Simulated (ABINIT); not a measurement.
System: AlN, space group P6_3mc (No. 186).

The given structure:
```yaml
crystal:
  lattice:
    - [3.12848, 0.00000, 0.00000]
    - [-1.56424, 2.70934, 0.00000]
    - [0.00000, 0.00000, 5.01505]
  atoms:
    - { symbol: Al, position: [0.33333, 0.66667, 0.99923] }
    - { symbol: Al, position: [0.66667, 0.33333, 0.49923] }
    - { symbol: N, position: [0.33333, 0.66667, 0.38077] }
    - { symbol: N, position: [0.66667, 0.33333, 0.88077] }
```

Calculation (ABINIT 10.8.3): Born effective charges by linear response at the zone centre, in units of the proton charge, Cartesian axes of the given cell; plane-wave DFT, no spin polarisation. Level: PBE.

- k mesh: 8×8×4
- occupations: fixed
- potentials: PseudoDojo NC SR PBE v0.4.1 standard
- wave cutoff: 1143 eV
- program settings: cutoff over hint 1

Predict the mean Born effective charge of each atom. The cases: Al 1; Al 2; N 1; N 2.

All are equal in size, 2.56 e, and the charges add up to 0.00 e. Al 1, Al 2, N 1 and N 2 are equally anisotropic; for Al 1: its diagonal components run from 2.51 to 2.67 e.

| atom | mean Born effective charge (e) | Born charge xx (e) | Born charge zz (e) |
| --- | --- | --- | --- |
| Al 1 | 2.56 | 2.506 | 2.666 |
| Al 2 | 2.56 | 2.506 | 2.666 |
| N 1 | −2.56 | −2.506 | −2.666 |
| N 2 | −2.56 | −2.506 | −2.666 |

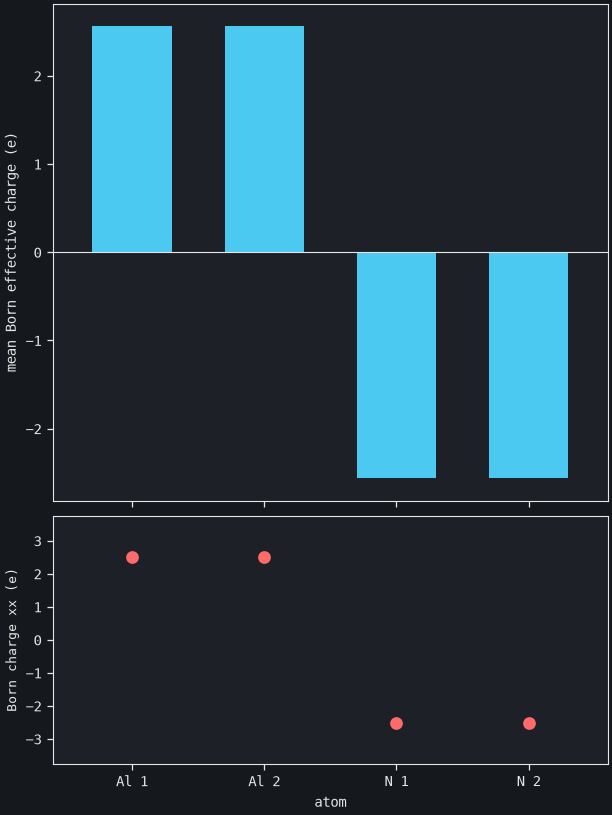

Limits of the calculation: shifted mesh, misses the zone centre.

The PBE phonon run behind this took 18 min on one thread of AMD EPYC 7R43 (Zen 3). The host was shared, so the time is rough.
